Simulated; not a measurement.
# Bands of MoTe₂ along high-symmetry lines

MoTe₂ (space group P6̄m2, No. 187); a = 3.560 Å and c = 17.524 Å. The plot shows bands calculated with the LDA functional (a plane-wave cutoff of 420 eV and 12 × 12 × 2 k-points). Dots are the computed points. Zero is the top of the valence band.

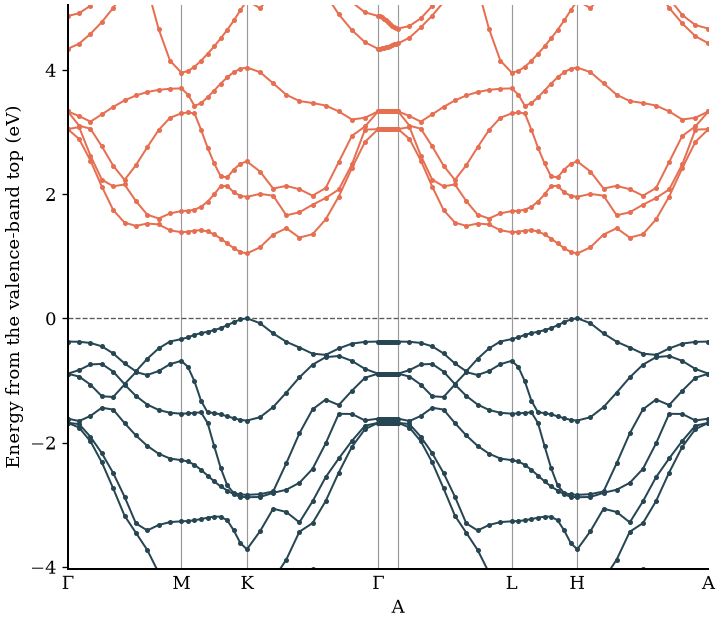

**Where on the path is the highest filled state?** At K and H.

**Where does the lowest empty state lie?** At K and H.

**Is the gap on this path direct, and how large is it?** Direct, 1.04 eV.

Gaps from LDA tend to fall short of measured ones, often by a third or more. Spin–orbit coupling is left out; with Te in the crystal it would split and shift some of these bands, gaps included.

Measured cost: 25 s on 4 threads of Arm Neoverse V1, shared host (SCF and bands, LDA, Te2Mo, 3 atoms, k-mesh 12×12×2, cutoff 420 eV).
